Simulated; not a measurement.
**Os: single-point calculation**

Os (Fm-3m, 1 atom in the cell), computed with DFT PBE, scalar-relativistic, plane waves, PAW, no spin polarisation.

The structure derives from an entry of the Crystallography Open Database. Figures and captions count atoms from 1; the log counts them from 0 in places.

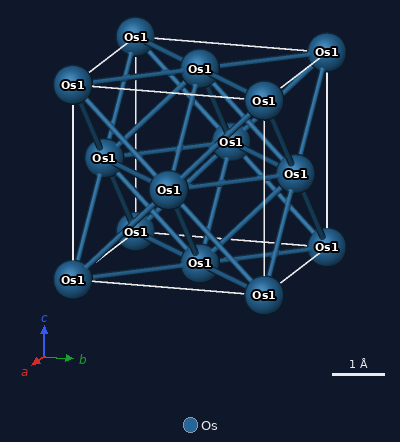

Figure 1. The input geometry (ball-and-stick view of the cell 4 times as large as that of the calculation, set on its symmetry axes, seen slightly off an axis; atoms are numbered from 1 in the order of the input). An atom can appear more than once, as a periodic image.

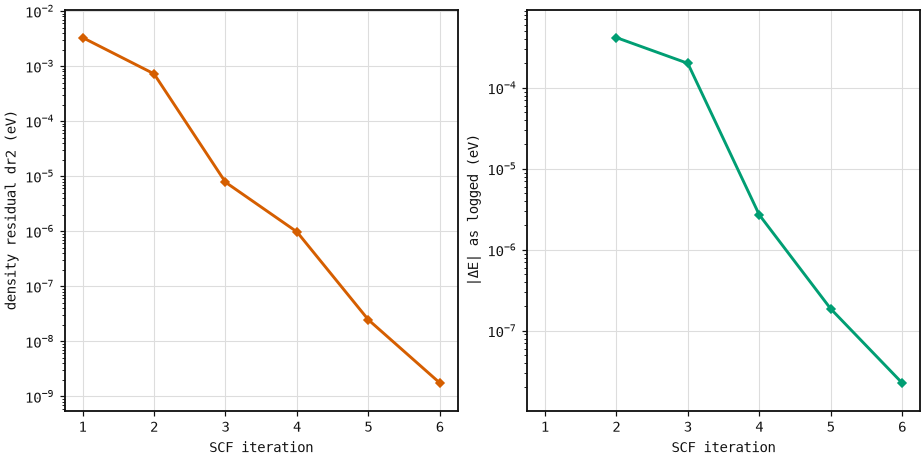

Figure 2. Convergence of the self-consistent field: density residual dr2 and size of the energy change against the SCF iteration. The residual falls at every step.

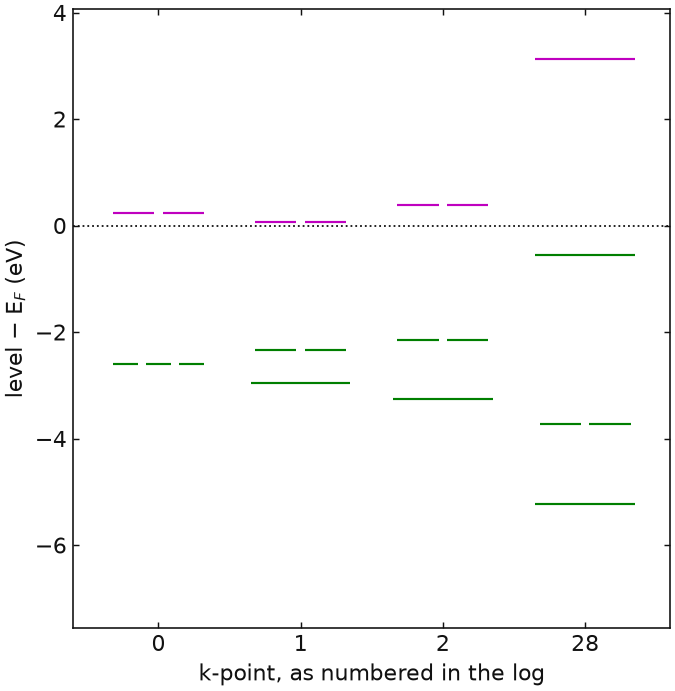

Figure 3. Kohn–Sham levels near the Fermi level (dotted) at the few k-points that the log prints; levels within 0.02 eV of each other stand side by side. The system is metallic on the full mesh.

These pictures come from the run below.

The input:
```yaml
crystal:
  lattice:
    - [0.0, -1.945, -1.945]
    - [1.945, 0.0, -1.945]
    - [1.945, -1.945, 0.0]
  atoms:
    - { symbol: Os, position: [0.0, 0.0, 0.0] }
basis:
  ecutwfc: 420
kpoints:
  mp_grid: { grid: [8, 8, 8] }
hamiltonian:
  xc: pbe
scf:
  occupations: { method: gaussian, width: 0.1 }
output:
  forces: true
  stress: true
  eigenvalues: true
```

Launched with:
```bash
dft run input.yaml --threads 1 --pin off --max-ram 2560MiB --backend cpu --events-out ev --progress --plain --runs-dir out
```

Output:
```
Engine: dft, x86_64-unknown-linux-gnu
Pseudopotentials: kind: paw
Pseudopotential: Os, paw, valence charge 16, recommended cutoff 420 eV (normal), Os.paw
Functional definition: PBE
  parameter kappa = 0.804
  parameter beta = 0.06672455060314922
  exchange = pbe_x(kappa = kappa, mu = beta*pi^2/3)
  correlation = pbe_c(beta = beta)
Crystal: 1 atoms, lattice volume = 14.716 Å³
Basis set: ecut = 420 eV, 283 PW (Γ), exchange–correlation on 40×40×40 points (8 copies of the dense FFT grid, shifted against one another)
Bands: 12, of which v1, the nominal top of the filled ones, is band 8 counted from 1 (7 counted from 0)
Symmetry: 48 space group operations
Space group: Fm-3m (ITA 225), of the structure as read, at distance tolerance 2.5e-5 Å
k-points: 29 of 512
Non-local potential: Os, projectors of the file, l = 0: 3, l = 1: 2, l = 2: 2, l = 3: 1
PAW form: soft (Blöchl's): semilocal exchange-correlation on the pseudo side does not see the compensation charge
PAW one-centre angular grid: Os, 590 points (default); XC on 64 Gauss nodes
Initial density: superposition of atomic densities (neutral atoms: chi_scale 0, normalization atom), corrected by the library's trained network
Initial wavefunctions: pseudopotential atomic-orbital guess
Functional: x = pbe(κ = 0.804, μ = 0.2195149727645171), c = pbe(β = 0.06672455060314922)
SCF iter   1: F=—  HF=-11384.412644 eV  |F-HF|=—  |Δ(HF+E_count)|=         —  Δρ=1.01e-2  dr2=3.30e-3  ethr=1.77e-3  ⟨swp⟩=5.0  Hψ=1752  notcnv=0
preconditioner: auto → none  [metal: Δε(μ)=0.052 eV  Ē_g=11.530 eV  σ=0.100 eV  W_gap=0.28  n_scr=0 (ndim 8)  ℏωp=27.4 eV  f_vac=0.000  D(μ)=1.58/eV (n_scr^D=14)]
SCF iter   2: F=—  HF=-11384.412225 eV  |F-HF|=—  |Δ(HF+E_count)|=   4.18e-4  Δρ=4.84e-3  dr2=7.24e-4  ethr=2.06e-5  ⟨swp⟩=1.0  Hψ=583  notcnv=0
SCF iter   3: F=—  HF=-11384.412426 eV  |F-HF|=—  |Δ(HF+E_count)|=   2.01e-4  Δρ=2.67e-4  dr2=7.77e-6  ethr=4.52e-6  ⟨swp⟩=1.9  Hψ=442  notcnv=0
SCF iter   4: F=—  HF=-11384.412423 eV  |F-HF|=—  |Δ(HF+E_count)|=   2.71e-6  Δρ=1.00e-4  dr2=9.74e-7  ethr=4.85e-8  ⟨swp⟩=2.0  Hψ=517  notcnv=0
iter 5 did not close the SCF: its close was put off for the readings that it lacked (scf_convergence_deferred on its scf_iter line)
SCF iter   5: F=-11384.412423 eV  HF=-11384.412423 eV  |F-HF|=1.73e-8  |Δ(HF+E_count)|=   1.87e-7  Δρ=2.45e-5  dr2=2.46e-8  ethr=6.09e-9  ⟨swp⟩=2.8  Hψ=547  notcnv=0
SCF iter   6: F=-11384.412423 eV  HF=-11384.412423 eV  |F-HF|=8.06e-10  |Δ(HF+E_count)|=   2.27e-8  Δρ=6.18e-6  dr2=1.75e-9  ethr=1.54e-10  ⟨swp⟩=2.2  Hψ=1118  notcnv=0
SCF 1 converged in 6 iterations: F = -11384.412423 eV  dr2 = 1.75e-9
  greatest PAW one-centre occupation: 1.000 electrons in one spin orbital (limit 2), on the Os atom at site 0 (counted from 0), in its partial waves of l = 0
SCF converged after 6 iterations
Free energy (F): -11384.412423 eV
Harris-Foulkes:  -11384.412423 eV  (|F-HF|=8.06e-10)
Internal energy: -11384.404517 eV  (E = F + TS)
E sigma→0 (E₀):  -11384.408470 eV
Entropy (-TS):   -0.007907 eV (-7.907 meV/atom)
Fermi energy:    24.169487 eV
--- Per-component energies (eV) ---
  E_band       = -86.789234
  E_kinetic    = 560.257074
  E_local      = -832.323406  (includes V_loc(G=0)·N_el)
  E_nonlocal   = -2.255494
  E_hartree    = 339.976288
  E_xc         = -266.151076
  E_vxc        = -283.312546  (∫ρ·V_xc dr)
  E_paw        = -9011.514568  (= ΣΔE_a)
  E_vpaw       = -209.108366  (= ΣTr[D̂ρ^β])
  E_aug_tail   = -0.000091  (compensation charges beyond the density's cutoff)
  E_ewald      = -2172.393244
  E_smearing   = -0.007907  (= −TS)
  E_closure    = 0.000000  (closes the sum)
  Σ components = -11384.412423   (vs F -11384.412423, Δ=0.00e0)
--- Forces (eV/Å), atoms counted from 1 ---
  atom   1  Os    -0.00000000     0.00000000    -0.00000000
  max |Σ_I F_I| component: 1.15e-31 eV/Å
--- Stress (GPa, compression-positive) ---
       -9.747267       0.000000       0.000000
        0.000000      -9.747267      -0.000000
        0.000000      -0.000000      -9.747267
  P = ⅓ Tr σ = -9.7473 GPa (-97.473 kbar)
--- Band table (eV; the first three rows and the last of 29) ---
  k-point 0: bands = ["-62.0563", "-21.0070", "-21.0070", "-21.0070", "13.9656", "21.5734", "21.5734", "21.5734", "24.4006", "24.4006", "37.7791", "43.1989"]
  k-point 1: bands = ["-62.0447", "-21.1460", "-21.0258", "-21.0258", "14.6411", "21.2107", "21.8450", "21.8450", "24.2337", "24.2337", "38.9353", "40.9721"]
  k-point 2: bands = ["-62.0165", "-21.4727", "-21.0706", "-21.0706", "16.1918", "20.9215", "22.0151", "22.0151", "24.5653", "24.5653", "37.8354", "40.8656"]
  k-point 28: bands = ["-61.9501", "-21.6066", "-21.6066", "-21.3518", "18.9418", "20.4538", "20.4538", "23.6122", "27.2956", "33.2748", "34.0533", "34.0533"]
```

Summary:

| quantity | value |
| --- | --- |
| outcome | converged |
| space group (tolerance 0.01 Å) | Fm-3m (225) |
| electrons treated | 16 |
| free energy | −11384.4124 eV |
| Fermi energy | 24.169 eV |
| gap on the k-point mesh | none (metallic) |
| pressure | −9.75 GPa |
| largest force (length of the vector) | under 0.001 eV/Å |
| hardware | 1 thread of AMD EPYC (Zen 3), 189 GiB of memory available, shared host |
| wall time | 1.2 s |
| peak memory | 0.28 GiB |

Spin–orbit coupling is left out, which matters for Os. The cell is under a tension of 9.7 GPa at this level, so it is not at its equilibrium volume.
